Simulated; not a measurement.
# Density of states of 1T-PtS₂ monolayer

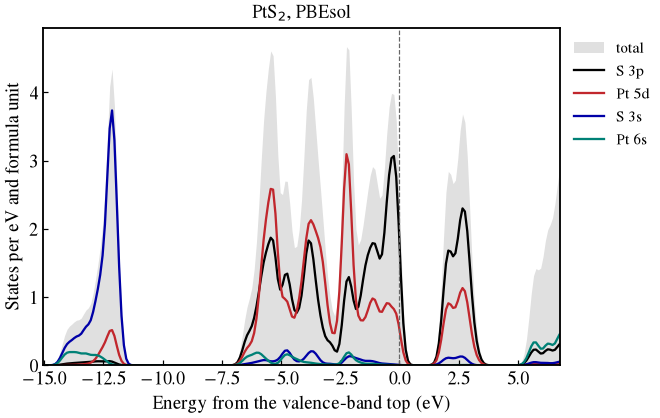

1T-PtS₂ monolayer; a = 3.543 Å in the plane. A PBEsol calculation by the program (a plane-wave cutoff of 420 eV and 12 × 12 × 1 k-points). The curves are smoothed (Gaussian, σ = 0.15 eV). Zero is the top of the valence band. Much of the empty weight without a curve is what the projection leaves unassigned; the run counts them as Pt 6p, though other empty shells have a part in them.

At the top of the valence band, within 1 eV of its edge, the states are mostly S 3p (72 %) with Pt 5d (25 %). Above the gap of 1.8 eV, the first 1.5 eV of empty states are mostly S 3p (62 %) with Pt 5d (31 %). The highest peak of filled states in the plot, at about −2.2 eV, is mainly Pt 5d (65 %) with S 3p (27 %). The filled states in the plot form two groups, 4.9 eV from each other: 18 electrons per formula unit between −6.7 and 0.0 eV (S 3p and Pt 5d lead) and 4 electrons per formula unit between −14.4 and −11.6 eV (S 3s leads).

PBEsol as a rule gives too small a gap. Spin–orbit coupling is left out; with Pt it would split and shift some states.

Run time: 1.5 s on 4 threads of AMD EPYC 9R45 (Zen 5), shared host (SCF, states at listed k-points, fields at the nuclei and DOS, PBEsol, PtS2, 3 atoms, k-mesh 12×12×1, cutoff 420 eV).
